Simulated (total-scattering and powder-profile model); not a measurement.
# How far must one measure? G(r) of Ag₃SI and the range of Q

Ag₃SI (space group R3, No. 146), a = 6.883 Å and c = 8.430 Å. G(r) was computed from the structure for neutrons, with the data cut at Q = 8 and 35 Å⁻¹.

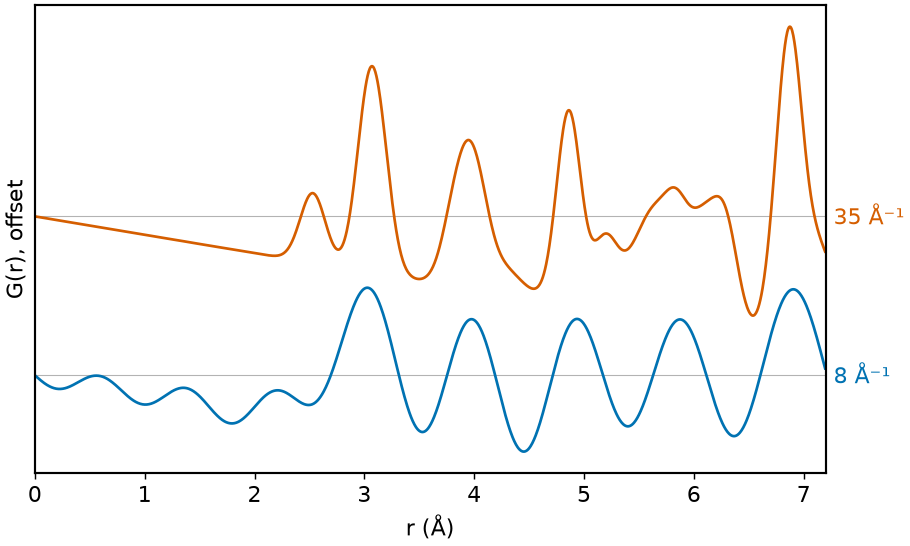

Two distances can be told apart only if they differ by about π/Q_max, which is 0.39 Å at 8 Å⁻¹ and 0.09 Å at 35 Å⁻¹. Thermal motion sets another limit: the pairs at the first distance alone give a peak about 0.27 Å wide, however far the data go. The cut also leaves ripples around every peak, with a period of about 2π/Q_max, 0.79 Å in the lowest curve. They are no distances, though they look like small peaks.
